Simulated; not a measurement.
# MgH2 (triplet): PBE, BLYP, r2SCAN, B97M-V, PBE0, B3LYP over vertical spin and charge gaps, def2-QZVPP

How well do these functionals follow the top wave-function level for MgH2 (triplet) over vertical spin and charge gaps?

Method: def2-QZVPP, all electrons in the functionals; program: unnamed code, Gaussian basis.

Plan: PBE, BLYP, r2SCAN, B97M-V, PBE0, B3LYP, at charge 0, triplet; charge 0, singlet; charge 0, quintet; charge 1, doublet; charge 1, quartet.

2 further runs of the same task are left out: 2 set aside as unsound or not needed.

### Step 1. What is computed

The geometry is a PBE0/def2-TZVP stationary point (not a proven minimum).

3 atoms, charge 0, spin multiplicity 3.

Atoms are counted from 1 here; the program's logs count them from 0.

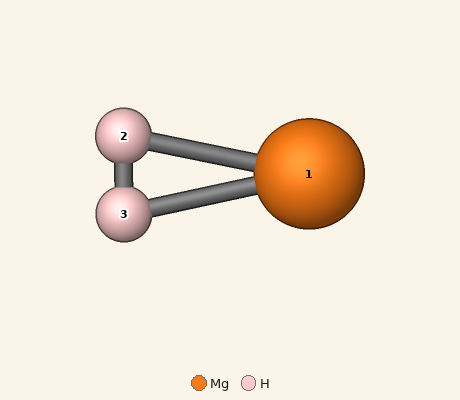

The structure; magnesium orange, hydrogen pink; atoms are numbered from 1 in the order of the file.

As a file:

```
Mg    0.0000    0.0000   -0.1497
H     0.0000    0.4104    1.8047
H     0.0000   -0.4104    1.8047
```

No dispersion term is added; B97M-V holds VV10 nonlocal correlation. B3LYP takes the VWN-RPA correlation.

The geometry shown and the zero of energy belong to the point charge 0, triplet. The yardstick, UCCSD(T), and other wave-function levels (R restricted, U unrestricted, valence and pair active spaces) come from earlier runs.

### Step 2. PBE, charge 0, triplet

The input, in.yaml:

```yaml
crystal:
  periodic: [false, false, false]
  atoms:
    - {symbol: Mg, position_ang: [0.000000, 0.000000, -0.149686]}
    - {symbol: H, position_ang: [0.000000, 0.410416, 1.804730]}
    - {symbol: H, position_ang: [0.000000, -0.410416, 1.804730]}
basis:
  gaussian: {orbitals: "def2-QZVPP.json"}
magnetization: {spin_polarized: true, initial_magnetization: 2}
hamiltonian: {xc: {name: PBE}}
output: {orbitals: {seedname: orbitals}}
```

The run is started by

```console
$ dft run in.yaml --threads 1 --pin off --events-out ev --progress --plain --max-ram 2393MiB
```

The program printed, cut to the lines that bear on the results:

```text
Functional definition: PBE
  name "PBE"
  cite "Perdew, Burke & Ernzerhof, Phys. Rev. Lett. 77, 3865 (1996) doi:10.1103/PhysRevLett.77.3865"
  parent pbe
[...]
504 factors; their error is unknown
[...]
mean field -5470.51327554 eV, -201.0376548289 hartree, gradient 1.2e-5 eV, S^2 2.000425; 4 other end points of the search recorded, 0 dependent functions left out
reference -5470.51332310 eV, -201.0376565769 hartree; 8, 6 occupied and 115, 117 virtual orbitals, 504 factors
Total energy: -5470.51332310 eV, -201.0376565769 hartree
```

It took 3.2 s on 1 thread of Arm Neoverse V2, shared host.

From the report: ⟨S²⟩ of the determinant 2.000 (pure triplet: 2.00).

### Step 3. PBE, charge 0, singlet

Changes to in.yaml since step 2:

```diff
@@ -8,3 +8,3 @@
   gaussian: {orbitals: "def2-QZVPP.json"}
-magnetization: {spin_polarized: true, initial_magnetization: 2}
+magnetization: {spin_polarized: true, initial_magnetization: 0}
 hamiltonian: {xc: {name: PBE}}
```

Same command.

The program printed, cut to the lines that bear on the results:

```text
Functional definition: PBE
  name "PBE"
  cite "Perdew, Burke & Ernzerhof, Phys. Rev. Lett. 77, 3865 (1996) doi:10.1103/PhysRevLett.77.3865"
  parent pbe
[...]
504 factors; their error is unknown
[...]
mean field -5471.64411739 eV, -201.0792125005 hartree, gradient 2.5e-6 eV, S^2 0.000000; 5 other end points of the search recorded, 0 dependent functions left out
reference -5471.64415525 eV, -201.0792138917 hartree; 7, 7 occupied and 116, 116 virtual orbitals, 504 factors
Total energy: -5471.64415525 eV, -201.0792138917 hartree
```

Run time: 3.6 s. Hardware: 1 thread of Arm Neoverse V2, shared host.

From the report: ⟨S²⟩ of the determinant 0.000 (pure singlet: 0.00).

From charge 0, triplet: -26.1 kcal/mol.

### Step 4. PBE, charge 0, quintet

Changes to in.yaml since step 3:

```diff
@@ -8,3 +8,3 @@
   gaussian: {orbitals: "def2-QZVPP.json"}
-magnetization: {spin_polarized: true, initial_magnetization: 0}
+magnetization: {spin_polarized: true, initial_magnetization: 4}
 hamiltonian: {xc: {name: PBE}}
```

Same command.

The program printed, cut to the lines that bear on the results:

```text
Functional definition: PBE
  name "PBE"
  cite "Perdew, Burke & Ernzerhof, Phys. Rev. Lett. 77, 3865 (1996) doi:10.1103/PhysRevLett.77.3865"
  parent pbe
[...]
504 factors; their error is unknown
[...]
mean field -5460.73480294 eV, -200.6783025889 hartree, gradient 1.7e-5 eV, S^2 6.000017; 0 other end points of the search recorded, 0 dependent functions left out
reference -5460.73485043 eV, -200.6783043342 hartree; 9, 5 occupied and 114, 118 virtual orbitals, 504 factors
Total energy: -5460.73485043 eV, -200.6783043342 hartree
```

Run time: 2 s. Hardware: 1 thread of Arm Neoverse V2, shared host.

From the report: ⟨S²⟩ of the determinant 6.000 (pure quintet: 6.00).

From charge 0, triplet: +225.5 kcal/mol.

### Step 5. PBE, charge 1, doublet

Changes to in.yaml since step 4:

```diff
@@ -8,3 +8,4 @@
   gaussian: {orbitals: "def2-QZVPP.json"}
-magnetization: {spin_polarized: true, initial_magnetization: 4}
+total_charge: 1
+magnetization: {spin_polarized: true, initial_magnetization: 1}
 hamiltonian: {xc: {name: PBE}}
```

The command is unchanged.

The program printed, cut to the lines that bear on the results:

```text
Functional definition: PBE
  name "PBE"
  cite "Perdew, Burke & Ernzerhof, Phys. Rev. Lett. 77, 3865 (1996) doi:10.1103/PhysRevLett.77.3865"
  parent pbe
[...]
504 factors; their error is unknown
[...]
mean field -5464.97253770 eV, -200.8340364690 hartree, gradient 7.9e-6 eV, S^2 0.750086; 2 other end points of the search recorded, 0 dependent functions left out
reference -5464.97257953 eV, -200.8340380062 hartree; 7, 6 occupied and 116, 117 virtual orbitals, 504 factors
Total energy: -5464.97257953 eV, -200.8340380062 hartree
```

Run time: 3.1 s. Hardware: 1 thread of Arm Neoverse V2, shared host.

From the report: ⟨S²⟩ of the determinant 0.750 (pure doublet: 0.75).

From charge 0, triplet: +127.8 kcal/mol.

### Step 6. PBE, charge 1, quartet

Changes to in.yaml since step 5:

```diff
@@ -9,3 +9,3 @@
 total_charge: 1
-magnetization: {spin_polarized: true, initial_magnetization: 1}
+magnetization: {spin_polarized: true, initial_magnetization: 3}
 hamiltonian: {xc: {name: PBE}}
```

The command is unchanged.

The program printed, cut to the lines that bear on the results:

```text
Functional definition: PBE
  name "PBE"
  cite "Perdew, Burke & Ernzerhof, Phys. Rev. Lett. 77, 3865 (1996) doi:10.1103/PhysRevLett.77.3865"
  parent pbe
[...]
504 factors; their error is unknown
[...]
mean field -5455.39899379 eV, -200.4822152194 hartree, gradient 4.7e-6 eV, S^2 3.750029; 0 other end points of the search recorded, 0 dependent functions left out
reference -5455.39904086 eV, -200.4822169493 hartree; 8, 5 occupied and 115, 118 virtual orbitals, 504 factors
Total energy: -5455.39904086 eV, -200.4822169493 hartree
```

Wall time 1.9 s (1 thread of Arm Neoverse V2, shared host).

From the report: ⟨S²⟩ of the determinant 3.750 (pure quartet: 3.75).

From charge 0, triplet: +348.5 kcal/mol.

### Step 7. BLYP, charge 0, triplet

Changes to in.yaml since step 6:

```diff
@@ -8,5 +8,3 @@
   gaussian: {orbitals: "def2-QZVPP.json"}
-total_charge: 1
-magnetization: {spin_polarized: true, initial_magnetization: 3}
-hamiltonian: {xc: {name: PBE}}
-output: {orbitals: {seedname: orbitals}}
+magnetization: {spin_polarized: true, initial_magnetization: 2}
+hamiltonian: {xc: {name: BLYP}}
```

Same command.

The program printed, cut to the lines that bear on the results:

```text
Functional definition: BLYP
  name "BLYP"
  cite "Becke, Phys. Rev. A 38, 3098 (1988) doi:10.1103/PhysRevA.38.3098"
  cite "Lee, Yang & Parr, Phys. Rev. B 37, 785 (1988) doi:10.1103/PhysRevB.37.785"
[...]
504 factors; their error is unknown
[...]
mean field -5473.99511452 eV, -201.1656100513 hartree, gradient 1.0e-5 eV, S^2 2.000359; 4 other end points of the search recorded, 0 dependent functions left out
reference -5473.99539088 eV, -201.1656202075 hartree; 8, 6 occupied and 115, 117 virtual orbitals, 504 factors
Total energy: -5473.99539088 eV, -201.1656202075 hartree
```

Wall time 3.5 s (1 thread of Arm Neoverse V2, shared host).

From the report: ⟨S²⟩ of the determinant 2.000 (pure triplet: 2.00).

### Step 8. BLYP, charge 0, singlet

Changes to in.yaml since step 7:

```diff
@@ -8,3 +8,3 @@
   gaussian: {orbitals: "def2-QZVPP.json"}
-magnetization: {spin_polarized: true, initial_magnetization: 2}
+magnetization: {spin_polarized: true, initial_magnetization: 0}
 hamiltonian: {xc: {name: BLYP}}
```

The command is unchanged.

The program printed, cut to the lines that bear on the results:

```text
Functional definition: BLYP
  name "BLYP"
  cite "Becke, Phys. Rev. A 38, 3098 (1988) doi:10.1103/PhysRevA.38.3098"
  cite "Lee, Yang & Parr, Phys. Rev. B 37, 785 (1988) doi:10.1103/PhysRevB.37.785"
[...]
504 factors; their error is unknown
[...]
mean field -5475.31687064 eV, -201.2141836929 hartree, gradient 1.6e-6 eV, S^2 0.000000; 5 other end points of the search recorded, 0 dependent functions left out
reference -5475.31712279 eV, -201.2141929592 hartree; 7, 7 occupied and 116, 116 virtual orbitals, 504 factors
Total energy: -5475.31712279 eV, -201.2141929592 hartree
```

Run time: 9 s. Hardware: 1 thread of Arm Neoverse V2, shared host.

From the report: ⟨S²⟩ of the determinant 0.000 (pure singlet: 0.00).

From charge 0, triplet: -30.5 kcal/mol.

### Step 9. BLYP, charge 0, quintet

Changes to in.yaml since step 8:

```diff
@@ -8,3 +8,3 @@
   gaussian: {orbitals: "def2-QZVPP.json"}
-magnetization: {spin_polarized: true, initial_magnetization: 0}
+magnetization: {spin_polarized: true, initial_magnetization: 4}
 hamiltonian: {xc: {name: BLYP}}
```

The command is unchanged.

The program printed, cut to the lines that bear on the results:

```text
Functional definition: BLYP
  name "BLYP"
  cite "Becke, Phys. Rev. A 38, 3098 (1988) doi:10.1103/PhysRevA.38.3098"
  cite "Lee, Yang & Parr, Phys. Rev. B 37, 785 (1988) doi:10.1103/PhysRevB.37.785"
[...]
504 factors; their error is unknown
[...]
mean field -5463.76058428 eV, -200.7894980024 hartree, gradient 3.5e-5 eV, S^2 6.000010; 0 other end points of the search recorded, 0 dependent functions left out
reference -5463.76090559 eV, -200.7895098103 hartree; 9, 5 occupied and 114, 118 virtual orbitals, 504 factors
Total energy: -5463.76090559 eV, -200.7895098103 hartree
```

Wall time 2.1 s (1 thread of Arm Neoverse V2, shared host).

From the report: ⟨S²⟩ of the determinant 6.000 (pure quintet: 6.00).

From charge 0, triplet: +236.0 kcal/mol.

### Step 10. BLYP, charge 1, doublet

Changes to in.yaml since step 9:

```diff
@@ -8,3 +8,4 @@
   gaussian: {orbitals: "def2-QZVPP.json"}
-magnetization: {spin_polarized: true, initial_magnetization: 4}
+total_charge: 1
+magnetization: {spin_polarized: true, initial_magnetization: 1}
 hamiltonian: {xc: {name: BLYP}}
```

The command is unchanged.

The program printed, cut to the lines that bear on the results:

```text
Functional definition: BLYP
  name "BLYP"
  cite "Becke, Phys. Rev. A 38, 3098 (1988) doi:10.1103/PhysRevA.38.3098"
  cite "Lee, Yang & Parr, Phys. Rev. B 37, 785 (1988) doi:10.1103/PhysRevB.37.785"
[...]
504 factors; their error is unknown
[...]
mean field -5468.66707284 eV, -200.9698081311 hartree, gradient 2.5e-5 eV, S^2 0.750112; 2 other end points of the search recorded, 0 dependent functions left out
reference -5468.66733404 eV, -200.9698177300 hartree; 7, 6 occupied and 116, 117 virtual orbitals, 504 factors
Total energy: -5468.66733404 eV, -200.9698177300 hartree
```

Wall time 4.4 s (1 thread of Arm Neoverse V2, shared host).

From the report: ⟨S²⟩ of the determinant 0.750 (pure doublet: 0.75).

From charge 0, triplet: +122.9 kcal/mol.

### Step 11. BLYP, charge 1, quartet

Changes to in.yaml since step 10:

```diff
@@ -9,3 +9,3 @@
 total_charge: 1
-magnetization: {spin_polarized: true, initial_magnetization: 1}
+magnetization: {spin_polarized: true, initial_magnetization: 3}
 hamiltonian: {xc: {name: BLYP}}
```

Same command.

The program printed, cut to the lines that bear on the results:

```text
Functional definition: BLYP
  name "BLYP"
  cite "Becke, Phys. Rev. A 38, 3098 (1988) doi:10.1103/PhysRevA.38.3098"
  cite "Lee, Yang & Parr, Phys. Rev. B 37, 785 (1988) doi:10.1103/PhysRevB.37.785"
[...]
504 factors; their error is unknown
[...]
mean field -5458.72091581 eV, -200.6042936020 hartree, gradient 7.3e-5 eV, S^2 3.750009; 0 other end points of the search recorded, 0 dependent functions left out
reference -5458.72123470 eV, -200.6043053210 hartree; 8, 5 occupied and 115, 118 virtual orbitals, 504 factors
Total energy: -5458.72123470 eV, -200.6043053210 hartree
```

Wall time 1.8 s (1 thread of Arm Neoverse V2, shared host).

From the report: ⟨S²⟩ of the determinant 3.750 (pure quartet: 3.75).

From charge 0, triplet: +352.2 kcal/mol.

### Step 12. r2SCAN, charge 0, triplet

Changes to in.yaml since step 11:

```diff
@@ -8,4 +8,3 @@
   gaussian: {orbitals: "def2-QZVPP.json"}
-total_charge: 1
-magnetization: {spin_polarized: true, initial_magnetization: 3}
-hamiltonian: {xc: {name: BLYP}}
+magnetization: {spin_polarized: true, initial_magnetization: 2}
+hamiltonian: {xc: {name: r2SCAN}}
```

Launched as before.

The program printed, cut to the lines that bear on the results:

```text
Functional definition: r2SCAN
  name "r2SCAN"
  cite "Furness, Kaplan, Ning, Perdew & Sun, J. Phys. Chem. Lett. 11, 8208 (2020) doi:10.1021/acs.jpclett.0c02405"
  cite "Furness, Kaplan, Ning, Perdew & Sun, J. Phys. Chem. Lett. 11, 9248 (2020) doi:10.1021/acs.jpclett.0c03077"
  parent r2scan
[...]
504 factors; their error is unknown
[...]
mean field -5473.37011600 eV, -201.1426417796 hartree, gradient 2.0e-5 eV, S^2 2.001086; 4 other end points of the search recorded, 0 dependent functions left out
reference -5473.37014179 eV, -201.1426427271 hartree; 8, 6 occupied and 115, 117 virtual orbitals, 504 factors
Total energy: -5473.37014179 eV, -201.1426427271 hartree
```

Wall time 7 s (1 thread of Arm Neoverse V2, shared host).

From the report: ⟨S²⟩ of the determinant 2.001 (pure triplet: 2.00).

### Step 13. r2SCAN, charge 0, singlet

Changes to in.yaml since step 12:

```diff
@@ -8,3 +8,3 @@
   gaussian: {orbitals: "def2-QZVPP.json"}
-magnetization: {spin_polarized: true, initial_magnetization: 2}
+magnetization: {spin_polarized: true, initial_magnetization: 0}
 hamiltonian: {xc: {name: r2SCAN}}
```

Same command.

The program printed, cut to the lines that bear on the results:

```text
Functional definition: r2SCAN
  name "r2SCAN"
  cite "Furness, Kaplan, Ning, Perdew & Sun, J. Phys. Chem. Lett. 11, 8208 (2020) doi:10.1021/acs.jpclett.0c02405"
  cite "Furness, Kaplan, Ning, Perdew & Sun, J. Phys. Chem. Lett. 11, 9248 (2020) doi:10.1021/acs.jpclett.0c03077"
  parent r2scan
[...]
504 factors; their error is unknown
[...]
mean field -5474.19271712 eV, -201.1728718130 hartree, gradient 1.6e-5 eV, S^2 0.161897; 9 other end points of the search recorded, 0 dependent functions left out
reference -5474.19274754 eV, -201.1728729309 hartree; 7, 7 occupied and 116, 116 virtual orbitals, 504 factors
Total energy: -5474.19274754 eV, -201.1728729309 hartree
```

Run time: 14 s. Hardware: 1 thread of Arm Neoverse V2, shared host.

From the report: ⟨S²⟩ of the determinant 0.162 (pure singlet: 0.00).

From charge 0, triplet: -19.0 kcal/mol.

### Step 14. r2SCAN, charge 0, quintet

Changes to in.yaml since step 13:

```diff
@@ -8,3 +8,3 @@
   gaussian: {orbitals: "def2-QZVPP.json"}
-magnetization: {spin_polarized: true, initial_magnetization: 0}
+magnetization: {spin_polarized: true, initial_magnetization: 4}
 hamiltonian: {xc: {name: r2SCAN}}
```

The command is unchanged.

The program printed, cut to the lines that bear on the results:

```text
Functional definition: r2SCAN
  name "r2SCAN"
  cite "Furness, Kaplan, Ning, Perdew & Sun, J. Phys. Chem. Lett. 11, 8208 (2020) doi:10.1021/acs.jpclett.0c02405"
  cite "Furness, Kaplan, Ning, Perdew & Sun, J. Phys. Chem. Lett. 11, 9248 (2020) doi:10.1021/acs.jpclett.0c03077"
  parent r2scan
[...]
504 factors; their error is unknown
[...]
mean field -5463.55381413 eV, -200.7818993393 hartree, gradient 1.6e-5 eV, S^2 6.000074; 0 other end points of the search recorded, 0 dependent functions left out
reference -5463.55384025 eV, -200.7819002993 hartree; 9, 5 occupied and 114, 118 virtual orbitals, 504 factors
Total energy: -5463.55384025 eV, -200.7819002993 hartree
```

Wall time 3.2 s (1 thread of Arm Neoverse V2, shared host).

From the report: ⟨S²⟩ of the determinant 6.000 (pure quintet: 6.00).

From charge 0, triplet: +226.4 kcal/mol.

### Step 15. r2SCAN, charge 1, doublet

Changes to in.yaml since step 14:

```diff
@@ -8,3 +8,4 @@
   gaussian: {orbitals: "def2-QZVPP.json"}
-magnetization: {spin_polarized: true, initial_magnetization: 4}
+total_charge: 1
+magnetization: {spin_polarized: true, initial_magnetization: 1}
 hamiltonian: {xc: {name: r2SCAN}}
```

The command is unchanged.

The program printed, cut to the lines that bear on the results:

```text
Functional definition: r2SCAN
  name "r2SCAN"
  cite "Furness, Kaplan, Ning, Perdew & Sun, J. Phys. Chem. Lett. 11, 8208 (2020) doi:10.1021/acs.jpclett.0c02405"
  cite "Furness, Kaplan, Ning, Perdew & Sun, J. Phys. Chem. Lett. 11, 9248 (2020) doi:10.1021/acs.jpclett.0c03077"
  parent r2scan
[...]
504 factors; their error is unknown
[...]
mean field -5467.76780343 eV, -200.9367605900 hartree, gradient 8.7e-5 eV, S^2 0.750294; 2 other end points of the search recorded, 0 dependent functions left out
reference -5467.76781752 eV, -200.9367611079 hartree; 7, 6 occupied and 116, 117 virtual orbitals, 504 factors
Total energy: -5467.76781752 eV, -200.9367611079 hartree
```

It took 6 s on 1 thread of Arm Neoverse V2, shared host.

From the report: ⟨S²⟩ of the determinant 0.750 (pure doublet: 0.75).

From charge 0, triplet: +129.2 kcal/mol.

### Step 16. r2SCAN, charge 1, quartet

Changes to in.yaml since step 15:

```diff
@@ -9,3 +9,3 @@
 total_charge: 1
-magnetization: {spin_polarized: true, initial_magnetization: 1}
+magnetization: {spin_polarized: true, initial_magnetization: 3}
 hamiltonian: {xc: {name: r2SCAN}}
```

The command is unchanged.

The program printed, cut to the lines that bear on the results:

```text
Functional definition: r2SCAN
  name "r2SCAN"
  cite "Furness, Kaplan, Ning, Perdew & Sun, J. Phys. Chem. Lett. 11, 8208 (2020) doi:10.1021/acs.jpclett.0c02405"
  cite "Furness, Kaplan, Ning, Perdew & Sun, J. Phys. Chem. Lett. 11, 9248 (2020) doi:10.1021/acs.jpclett.0c03077"
  parent r2scan
[...]
504 factors; their error is unknown
[...]
mean field -5458.20011306 eV, -200.5851544541 hartree, gradient 5.0e-5 eV, S^2 3.750092; 0 other end points of the search recorded, 0 dependent functions left out
reference -5458.20012828 eV, -200.5851550135 hartree; 8, 5 occupied and 115, 118 virtual orbitals, 504 factors
Total energy: -5458.20012828 eV, -200.5851550135 hartree
```

Run time: 3.1 s. Hardware: 1 thread of Arm Neoverse V2, shared host.

From the report: ⟨S²⟩ of the determinant 3.750 (pure quartet: 3.75).

From charge 0, triplet: +349.8 kcal/mol.

### Step 17. B97M-V, charge 0, triplet

Changes to in.yaml since step 16:

```diff
@@ -8,4 +8,3 @@
   gaussian: {orbitals: "def2-QZVPP.json"}
-total_charge: 1
-magnetization: {spin_polarized: true, initial_magnetization: 3}
-hamiltonian: {xc: {name: r2SCAN}}
+magnetization: {spin_polarized: true, initial_magnetization: 2}
+hamiltonian: {xc: {name: B97M-V}}
```

The command is unchanged.

The program printed, cut to the lines that bear on the results:

```text
Functional definition: B97M-V
  name "B97M-V"
  cite "Mardirossian & Head-Gordon, J. Chem. Phys. 142, 074111 (2015) doi:10.1063/1.4907719"
  cite "Becke, J. Chem. Phys. 107, 8554 (1997) doi:10.1063/1.475007"
  cite "Vydrov & Van Voorhis, J. Chem. Phys. 133, 244103 (2010) doi:10.1063/1.3521275"
  # Of w^i u^j: cxij and so on, Table III.
[...]
  gx(w, u) = cx00 + cx01*u + cx02*u^2 + (cx10 + cx11*u)*w
[...]
  gos(w, u) = cos00 + cos01*u + cos03*u^3 + cos10*w + cos32*w^3*u^2
[...]
      + integral(e_c_pw_mod_opposite_spin*gos(b97_w_opposite, b97_u_opposite)) + vv10(b, c)
504 factors; their error is unknown
[...]
mean field -5472.67388735 eV, -201.1170558485 hartree, gradient 1.7e-5 eV, S^2 2.000598; 4 other end points of the search recorded, 0 dependent functions left out
reference -5472.67395240 eV, -201.1170582391 hartree; 8, 6 occupied and 115, 117 virtual orbitals, 504 factors
Total energy: -5472.67395240 eV, -201.1170582391 hartree
```

Wall time 18 s (1 thread of Arm Neoverse V2, shared host).

From the report: ⟨S²⟩ of the determinant 2.001 (pure triplet: 2.00).

### Step 18. B97M-V, charge 0, singlet

Changes to in.yaml since step 17:

```diff
@@ -8,3 +8,3 @@
   gaussian: {orbitals: "def2-QZVPP.json"}
-magnetization: {spin_polarized: true, initial_magnetization: 2}
+magnetization: {spin_polarized: true, initial_magnetization: 0}
 hamiltonian: {xc: {name: B97M-V}}
```

Same command.

The program printed, cut to the lines that bear on the results:

```text
Functional definition: B97M-V
  name "B97M-V"
  cite "Mardirossian & Head-Gordon, J. Chem. Phys. 142, 074111 (2015) doi:10.1063/1.4907719"
  cite "Becke, J. Chem. Phys. 107, 8554 (1997) doi:10.1063/1.475007"
  cite "Vydrov & Van Voorhis, J. Chem. Phys. 133, 244103 (2010) doi:10.1063/1.3521275"
  # Of w^i u^j: cxij and so on, Table III.
[...]
  gx(w, u) = cx00 + cx01*u + cx02*u^2 + (cx10 + cx11*u)*w
[...]
  gos(w, u) = cos00 + cos01*u + cos03*u^3 + cos10*w + cos32*w^3*u^2
[...]
      + integral(e_c_pw_mod_opposite_spin*gos(b97_w_opposite, b97_u_opposite)) + vv10(b, c)
504 factors; their error is unknown
[...]
mean field -5473.89167942 eV, -201.1618088817 hartree, gradient 8.9e-6 eV, S^2 0.000000; 5 other end points of the search recorded, 0 dependent functions left out
reference -5473.89173648 eV, -201.1618109787 hartree; 7, 7 occupied and 116, 116 virtual orbitals, 504 factors
Total energy: -5473.89173648 eV, -201.1618109787 hartree
```

Wall time 20 s (1 thread of Arm Neoverse V2, shared host).

From the report: ⟨S²⟩ of the determinant 0.000 (pure singlet: 0.00).

From charge 0, triplet: -28.1 kcal/mol.

(Continued in part 2 of 2.)
